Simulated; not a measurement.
# Run report: CdN, single-point calculation

The run: single-point calculation of CdN (2 atoms in the cell). Method and program: DFT PBEsol, scalar-relativistic, plane waves, PAW, spin-polarised.

The structure was made by swapping elements on the sites of another compound; it need not be a known phase. It belongs to a series of runs on one base structure; here: Ag -> Cd, O -> N on all its sites, cell and atoms relaxed. Figures and captions count atoms from 1; the log counts them from 0 in places.

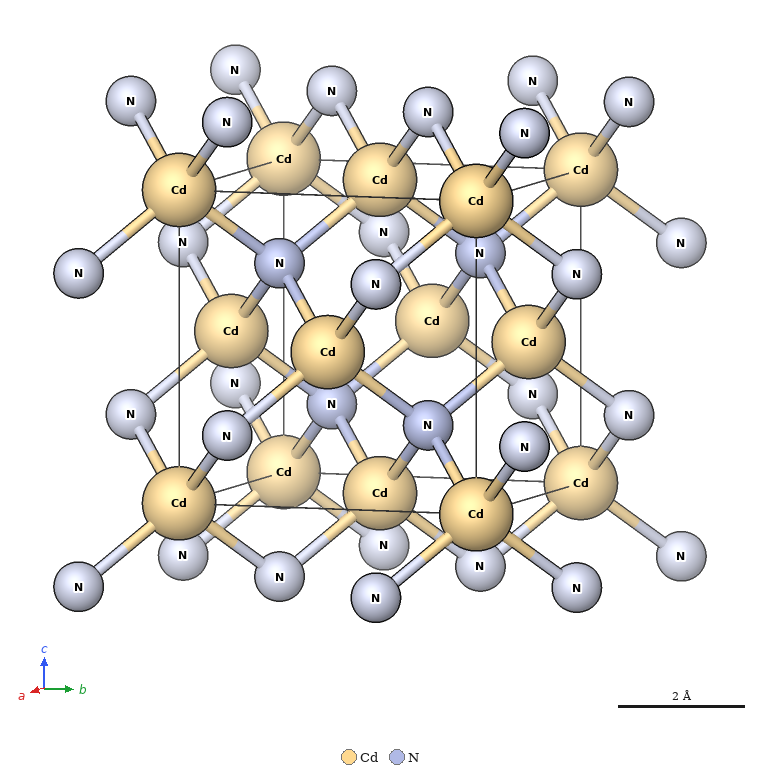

Fig. 1: The structure (ball-and-stick view of the cell 4 times as large as that of the calculation, set on its symmetry axes, seen slightly off an axis; neighbours outside the cell are drawn fainter). An atom can appear more than once, as a periodic image. Near neighbours in the periodic cell (some may lie outside the picture): Cd has 4 N at 2.17 Å; N has 4 Cd at 2.17 Å.

### The input
```yaml
crystal:
  lattice:
    - [0.0, 2.5049625036, 2.5049625036]
    - [2.5049625036, 0.0, 2.5049625036]
    - [2.5049625036, 2.5049625036, 0.0]
  atoms:
    - { symbol: Cd, position: [0.0, 0.0, 0.0] }
    - { symbol: "N", position: [0.75, 0.75, 0.75], spin: 1.0 }
basis:
  ecutwfc: 420
kpoints:
  mp_grid: { grid: [6, 6, 6] }
hamiltonian:
  xc: pbesol
scf:
  occupations: { method: gaussian, width: 0.1 }
  lower_state_search: "off"
output:
  forces: true
  stress: true
  eigenvalues: true
  populations: true
magnetization:
  spin_polarized: true
```

Machine: 1 thread of Arm Neoverse V2, 24 GiB of memory available, shared host.

Launch command:
```bash
dft run input.yaml --threads 1 --pin off --max-ram 2560MiB --backend cpu --events-out ev --progress --plain --runs-dir out
```

### The program's output
```
Engine: dft, aarch64-unknown-linux-gnu
Pseudopotentials: kind: paw
Pseudopotential: Cd, paw, valence charge 20, recommended cutoff 420 eV (normal), Cd.paw
Pseudopotential: N, paw, valence charge 5, recommended cutoff 420 eV (normal), N.paw
Functional definition: PBEsol
  exchange = pbesol_x
  correlation = pbesol_c
Crystal: 2 atoms, lattice volume = 31.436 Å³
Basis set: ecut = 420 eV, 609 PW (Γ), exchange–correlation on 48×48×48 points (8 copies of the dense FFT grid, shifted against one another)
Bands: 17, of which v1, the nominal top of the filled ones, is band 13 counted from 1 (12 counted from 0)
Symmetry: 24 space group operations
Space group: F-43m (ITA 216), of the structure as read, at distance tolerance 3.2e-5 Å
Magnetic group: BNS 216.74 (UNI 1576), of the structure as read, at distance tolerance 3.2e-5 Å
k-points: 16 of 216 (time reversal used)
Non-local potential: Cd, projectors of the file, l = 0: 3, l = 1: 2, l = 2: 2, l = 3: 1
Non-local potential: N, projectors of the file, l = 0: 2, l = 1: 2, l = 2: 1
PAW form: soft (Blöchl's): semilocal exchange-correlation on the pseudo side does not see the compensation charge
PAW frozen core: Cd, regenerated for the run's functional, and the local potential with it (the file was generated under x = pbe(κ = 0.804, μ = 0.2195149727645171), c = pbe(β = 0.06672455060314922))
PAW frozen core: N, regenerated for the run's functional, and the local potential with it (the file was generated under x = pbe(κ = 0.804, μ = 0.2195149727645171), c = pbe(β = 0.06672455060314922))
PAW one-centre angular grid: Cd, 590 points (default); XC on 64 Gauss nodes
PAW one-centre angular grid: N, 110 points (default); XC on 64 Gauss nodes
Initial density: superposition of atomic densities (chi_scale 0.1, normalization cell, long waves kept (reshape's long-wave potential 0.00 eV rms))
Starting moments: Σ|m| = 1 μB on 1 of 2 sites
Initial wavefunctions: pseudopotential atomic-orbital guess
Functional: x = pbesol(κ = 0.804, μ = 0.12345679012345678), c = pbesol(β = 0.046)
iter 1 solved again at ethr=9.00e-4 eV; its pass at ethr=3.10e-3 eV (dr2=2.25e-1 eV) is discarded
SCF iter   1: F=—  HF=-8560.428281 eV  |F-HF|=—  |Δ(HF+E_count)|=         —  Δρ=1.96e-2 (↑1.96e-2 ↓1.74e-2)  dr2=2.25e-1  dr2_m=2.75e-2  M=0.780 μB ∫|m|=0.818 μB  β_m=0.30  ethr=9.00e-4  ⟨swp⟩=1.0  Hψ=3227  notcnv=0
preconditioner: auto → Kerker (q_TF=auto, 2.626 Å⁻¹)  [metal: Δε(μ)=0.037 eV  Ē_g=14.360 eV  σ=0.100 eV  W_gap=0.21  n_scr=14 (ndim 8)  ℏωp=27.3 eV  f_vac=0.014  D(μ)=1.18/eV (n_scr^D=14)]
spin=Collinear: Kerker preconditioning applied to the charge; magnetization (m = ρ↑ − ρ↓) channel mixes plain (no charge-response kernel on spin).
SCF iter   2: F=—  HF=-8560.418545 eV  |F-HF|=—  |Δ(HF+E_count)|=   9.74e-3  Δρ=1.46e-2 (↑1.46e-2 ↓1.39e-2)  dr2=1.22e-1  dr2_m=2.03e-2  M=0.739 μB ∫|m|=0.779 μB  β_m=0.30  ethr=9.00e-4  ⟨swp⟩=1.5  Hψ=581  notcnv=0
SCF iter   3: F=—  HF=-8560.413626 eV  |F-HF|=—  |Δ(HF+E_count)|=   4.92e-3  Δρ=9.03e-3 (↑8.47e-3 ↓9.03e-3)  dr2=1.82e-2  dr2_m=1.60e-2  M=0.699 μB ∫|m|=0.740 μB  β_m=0.30  ethr=4.89e-4  ⟨swp⟩=2.2  Hψ=925  notcnv=0
SCF iter   4: F=—  HF=-8560.416416 eV  |F-HF|=—  |Δ(HF+E_count)|=   2.79e-3  Δρ=6.24e-3 (↑6.24e-3 ↓6.01e-3)  dr2=1.32e-3  dr2_m=1.03e-2  M=0.678 μB ∫|m|=0.718 μB  β_m=0.30  ethr=7.26e-5  ⟨swp⟩=2.6  Hψ=1086  notcnv=0
SCF iter   5: F=—  HF=-8560.420219 eV  |F-HF|=—  |Δ(HF+E_count)|=   3.80e-3  Δρ=5.26e-3 (↑5.26e-3 ↓5.20e-3)  dr2=7.71e-4  dr2_m=7.48e-3  M=0.657 μB ∫|m|=0.697 μB  β_m=0.30  ethr=5.28e-6  ⟨swp⟩=1.1  Hψ=581  notcnv=0
SCF iter   6: F=—  HF=-8560.423459 eV  |F-HF|=—  |Δ(HF+E_count)|=   3.24e-3  Δρ=4.58e-3 (↑4.25e-3 ↓4.58e-3)  dr2=9.53e-5  dr2_m=5.59e-3  M=0.639 μB ∫|m|=0.678 μB  β_m=0.30  ethr=3.08e-6  ⟨swp⟩=2.2  Hψ=772  notcnv=0
SCF iter   7: F=—  HF=-8560.425314 eV  |F-HF|=—  |Δ(HF+E_count)|=   1.86e-3  Δρ=3.96e-3 (↑3.96e-3 ↓3.95e-3)  dr2=2.89e-5  dr2_m=4.49e-3  M=0.622 μB ∫|m|=0.660 μB  β_m=0.30  ethr=3.81e-7  ⟨swp⟩=2.1  Hψ=810  notcnv=0
SCF iter   8: F=—  HF=-8560.426749 eV  |F-HF|=—  |Δ(HF+E_count)|=   1.43e-3  Δρ=3.57e-3 (↑3.57e-3 ↓3.52e-3)  dr2=5.89e-6  dr2_m=3.61e-3  M=0.606 μB ∫|m|=0.643 μB  β_m=0.30  ethr=1.16e-7  ⟨swp⟩=2.0  Hψ=916  notcnv=0
SCF iter   9: F=—  HF=-8560.427893 eV  |F-HF|=—  |Δ(HF+E_count)|=   1.14e-3  Δρ=3.22e-3 (↑3.21e-3 ↓3.22e-3)  dr2=1.18e-6  dr2_m=2.98e-3  M=0.591 μB ∫|m|=0.627 μB  β_m=0.30  ethr=2.35e-8  ⟨swp⟩=2.3  Hψ=911  notcnv=0
Mixer restart at iter 9: flushing history
spin-set hold released at iteration 9 (site moments contracting): the magnetisation degrees of freedom join the quasi-Newton model from the next iteration; the mixer history was flushed
SCF iter  10: F=—  HF=-8560.428819 eV  |F-HF|=—  |Δ(HF+E_count)|=   9.26e-4  Δρ=2.97e-3 (↑2.97e-3 ↓2.94e-3)  dr2=2.51e-6  dr2_m=2.52e-3  M=0.577 μB ∫|m|=0.612 μB  β_m=0.20  ethr=4.71e-9  ⟨swp⟩=3.0  Hψ=906  notcnv=0
SCF iter  11: F=—  HF=-8560.431307 eV  |F-HF|=—  |Δ(HF+E_count)|=   2.49e-3  Δρ=2.23e-3 (↑2.23e-3 ↓2.19e-3)  dr2=3.44e-6  dr2_m=1.41e-3  M=0.529 μB ∫|m|=0.560 μB  β_m=0.27  ethr=4.71e-9  ⟨swp⟩=3.1  Hψ=1196  notcnv=0
SCF iter  12: F=—  HF=-8560.433428 eV  |F-HF|=—  |Δ(HF+E_count)|=   2.12e-3  Δρ=9.67e-4 (↑9.67e-4 ↓9.61e-4)  dr2=1.36e-6  dr2_m=2.68e-4  M=0.470 μB ∫|m|=0.493 μB  β_m=0.52  ethr=4.71e-9  ⟨swp⟩=3.3  Hψ=1199  notcnv=0
SCF iter  13: F=—  HF=-8560.433806 eV  |F-HF|=—  |Δ(HF+E_count)|=   3.78e-4  Δρ=1.52e-4 (↑1.52e-4 ↓1.29e-4)  dr2=7.29e-7  dr2_m=5.44e-6  M=0.432 μB ∫|m|=0.449 μB  β_m=0.76  ethr=4.71e-9  ⟨swp⟩=3.1  Hψ=1193  notcnv=0
SCF iter  14: F=—  HF=-8560.433790 eV  |F-HF|=—  |Δ(HF+E_count)|=   1.61e-5  Δρ=3.11e-5 (↑2.87e-5 ↓3.11e-5)  dr2=6.81e-8  dr2_m=2.42e-7  M=0.437 μB ∫|m|=0.454 μB  β_m=0.88  ethr=4.00e-10  ⟨swp⟩=4.1  Hψ=2647  notcnv=0
iter 15 did not close the SCF: its close was put off for a magnetic moment that had not settled (scf_convergence_deferred on its scf_iter line)
SCF iter  15: F=-8560.433791 eV  HF=-8560.433791 eV  |F-HF|=6.94e-9  |Δ(HF+E_count)|=   6.62e-7  Δρ=1.01e-5 (↑4.53e-6 ↓1.01e-5)  dr2=2.43e-8  dr2_m=1.24e-8  M=0.438 μB ∫|m|=0.455 μB  β_m=0.85  ethr=2.72e-10  ⟨swp⟩=4.5  Hψ=1795  notcnv=0
iter 16 did not close the SCF: its close was put off for a magnetic moment that had not settled (scf_convergence_deferred on its scf_iter line)
SCF iter  16: F=-8560.433791 eV  HF=-8560.433791 eV  |F-HF|=4.33e-9  |Δ(HF+E_count)|=   1.95e-8  Δρ=4.48e-6 (↑4.48e-6 ↓3.35e-6)  dr2=5.48e-9  dr2_m=3.72e-9  M=0.438 μB ∫|m|=0.455 μB  β_m=0.93  ethr=9.72e-11  ⟨swp⟩=1.6  Hψ=1483  notcnv=0
iter 17 did not close the SCF: its close was put off for a magnetic moment that had not settled (scf_convergence_deferred on its scf_iter line)
SCF iter  17: F=-8560.433791 eV  HF=-8560.433791 eV  |F-HF|=4.24e-10  |Δ(HF+E_count)|=   7.66e-9  Δρ=1.56e-6 (↑1.56e-6 ↓1.21e-6)  dr2=9.71e-10  dr2_m=3.90e-10  M=0.438 μB ∫|m|=0.455 μB  β_m=0.96  ethr=2.19e-11  ⟨swp⟩=1.0  Hψ=1462  notcnv=0
iter 18 did not close the SCF: its close was put off for a magnetic moment that had not settled (scf_convergence_deferred on its scf_iter line)
SCF iter  18: F=-8560.433791 eV  HF=-8560.433791 eV  |F-HF|=1.22e-10  |Δ(HF+E_count)|=  5.71e-10  Δρ=1.14e-6 (↑1.12e-6 ↓1.14e-6)  dr2=1.32e-10  dr2_m=3.30e-10  M=0.438 μB ∫|m|=0.455 μB  β_m=0.94  ethr=3.88e-12  ⟨swp⟩=1.1  Hψ=1467  notcnv=0
SCF iter  19: F=-8560.433791 eV  HF=-8560.433791 eV  |F-HF|=1.82e-12  |Δ(HF+E_count)|=  5.48e-10  Δρ=9.25e-8 (↑9.25e-8 ↓7.89e-8)  dr2=2.27e-12  dr2_m=1.50e-12  M=0.438 μB ∫|m|=0.455 μB  ethr=1.00e-12  ⟨swp⟩=1.0  Hψ=1472  notcnv=0
SCF 1 converged in 19 iterations: F = -8560.433791 eV  dr2 = 2.27e-12
  greatest PAW one-centre occupation: 1.000 electrons in one spin orbital (limit 2), on the Cd atom at site 0 (counted from 0), in its partial waves of l = 0
```

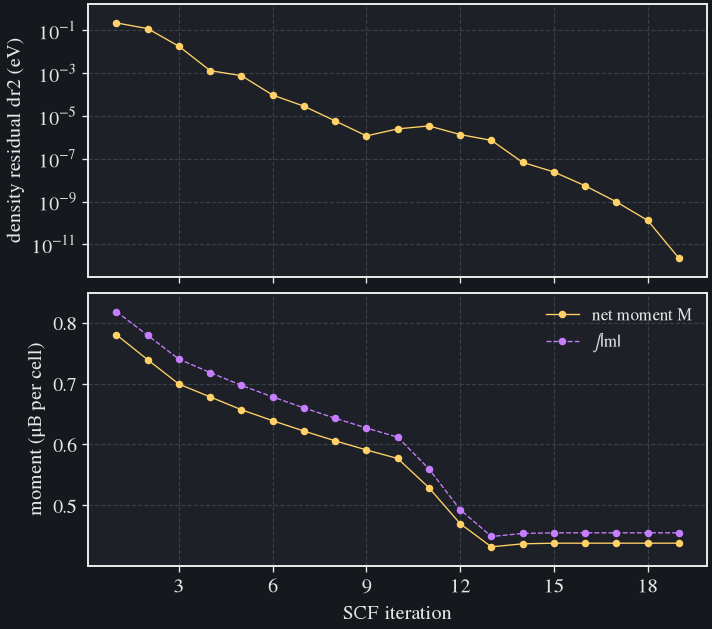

Fig. 2: Convergence of the self-consistent field: density residual dr2 and magnetic moment against the SCF iteration. The residual comes down, with one marked jump up, by a factor of about 2, at step 10. The net moment goes from 0.8 to 0.4 μB per cell.

```
SCF converged after 19 iterations
Magnetization: 0.4382 μB (12.7191 up, 12.2809 down)
Absolute magnetization: 0.4552 μB (∫|ρ↑−ρ↓|, with the PAW one-centre terms)
Spin contamination: 0.0019 ħ² per cell (⟨S²⟩ above its minimum at these occupations)
Per-site moments (μB) at R_I (Å): [(0.0508619051755513, 0.8948614800035906), (0.33611546183337365, 0.8948614800035906)]
Free energy (F): -8560.433791 eV
Harris-Foulkes:  -8560.433791 eV  (|F-HF|=1.82e-12)
Internal energy: -8560.426512 eV  (E = F + TS)
E sigma→0 (E₀):  -8560.430151 eV
Entropy (-TS):   -0.007279 eV (-3.639 meV/atom)
Fermi energy:    9.793498 eV
--- Per-component energies (eV) ---
  E_band       = -434.242458
  E_kinetic    = 629.658074
  E_local      = -3453.398320  (includes V_loc(G=0)·N_el)
  E_nonlocal   = 82.860072
  E_hartree    = 1578.715216
  E_xc         = -233.457664
  E_vxc        = -295.047595  (∫ρ·V_xc dr)
  E_paw        = -4134.371813  (= ΣΔE_a)
  E_vpaw       = -555.745255  (= ΣTr[D̂ρ^β])
  E_aug_tail   = 0.000099  (compensation charges beyond the density's cutoff)
  E_ewald      = -3030.802235
  E_core_change = 0.370059  (= ΣΔE_core)
  E_smearing   = -0.007279  (= −TS)
  E_closure    = 0.000000  (closes the sum)
  Σ components = -8560.433791   (vs F -8560.433791, Δ=0.00e0)
--- Forces (eV/Å), atoms counted from 1 ---
  atom   1  Cd    -0.00000000     0.00000000     0.00000000
  atom   2  N      0.00000000     0.00000000    -0.00000000
  max |Σ_I F_I| component: 5.09e-17 eV/Å
--- Stress (GPa, compression-positive) ---
        0.625932      -0.000000       0.000000
       -0.000000       0.625932      -0.000000
        0.000000      -0.000000       0.625932
  P = ⅓ Tr σ = 0.6259 GPa (6.259 kbar)
--- Band table (eV; the first three rows and the last of 32) ---
  k-point 0 ↑: bands = ["-91.1169", "-52.2091", "-52.2091", "-52.2091", "-4.2530", "1.9524", "1.9524", "1.9524", "2.9373", "2.9373", "10.5739", "10.5739", "10.5739", "10.7900", "21.4107", "21.4107", "21.4107"]
  k-point 1 ↑: bands = ["-91.1168", "-52.2110", "-52.2095", "-52.2095", "-4.1014", "2.0367", "2.0367", "2.0609", "2.9301", "2.9301", "8.9569", "10.3565", "10.3565", "12.2410", "19.6966", "21.6308", "21.6308"]
  k-point 2 ↑: bands = ["-91.1167", "-52.2146", "-52.2101", "-52.2101", "-3.8106", "2.1614", "2.1614", "2.6308", "2.9824", "2.9824", "6.8059", "9.9143", "9.9143", "13.8500", "17.7881", "21.5722", "21.5722"]
  k-point 15 ↓: bands = ["-91.0659", "-52.1663", "-52.1641", "-52.1631", "-3.0188", "2.3057", "2.6238", "2.8983", "3.0577", "3.9842", "6.7287", "8.1020", "8.5486", "16.0459", "18.1565", "19.8141", "20.6935"]
--- Löwdin populations: 2 sites ---
  site symbol       q [e]    m [muB]
     0     Cd     18.5656     0.0183
     1      N      6.2270     0.4244
  spilling = 0.008298 (of n_electrons = 25.000000)
```

### File populations.tsv
```
# site	symbol	l	j	q_up	q_dn
# orbitals = lowdin
# n_electrons = 25.000000
# spilling = 0.008298
0	Cd	0_4S	-	0.997676	0.997577
0	Cd	0_5S	-	0.342410	0.365920
0	Cd	1_4P	-	2.998745	2.997711
0	Cd	2_4D	-	4.953082	4.912443
1	N	0_2S	-	0.921840	0.918419
1	N	1_2P	-	2.403857	1.982864
```

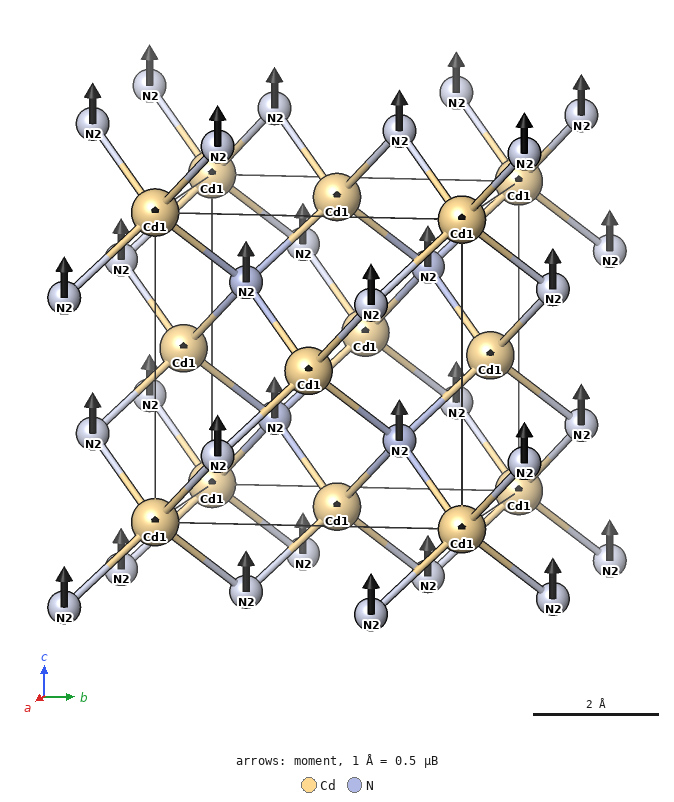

Fig. 3: Magnetic moments of the sites as black arrows (ball-and-stick view of the cell 4 times as large as that of the calculation, set on its symmetry axes, seen slightly off an axis; neighbours outside the cell are drawn fainter; atoms are numbered from 1 in the order of the input); small moments hardly show. The run is collinear, so the axis drawn is arbitrary. Site moments: N2 (0.34 μB); Cd1 (0.05 μB). They are counted near the atoms and needn't add up to the moment of the cell.

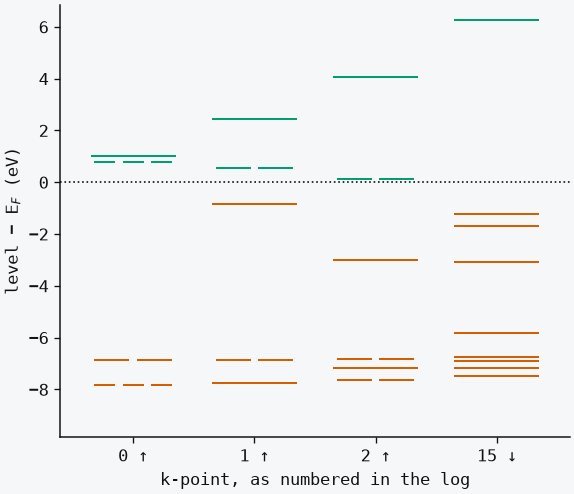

Fig. 4: Kohn–Sham levels near the Fermi level (dotted) at the few k-points that the log prints; levels within 0.02 eV of each other stand side by side. The system is metallic on the full mesh.

### Summary

- outcome: converged
- space group (tolerance 0.01 Å): F-43m (216)
- electrons treated: 25
- free energy: −8560.4338 eV
- Fermi energy: 9.793 eV
- gap on the k-point mesh: none (metallic)
- net moment of the cell: 0.44 μB
- integrated absolute moment: 0.46 μB
- pressure: 0.63 GPa
- largest force (length of the vector): under 0.001 eV/Å
- wall time: 3.1 s
- peak memory: 0.27 GiB
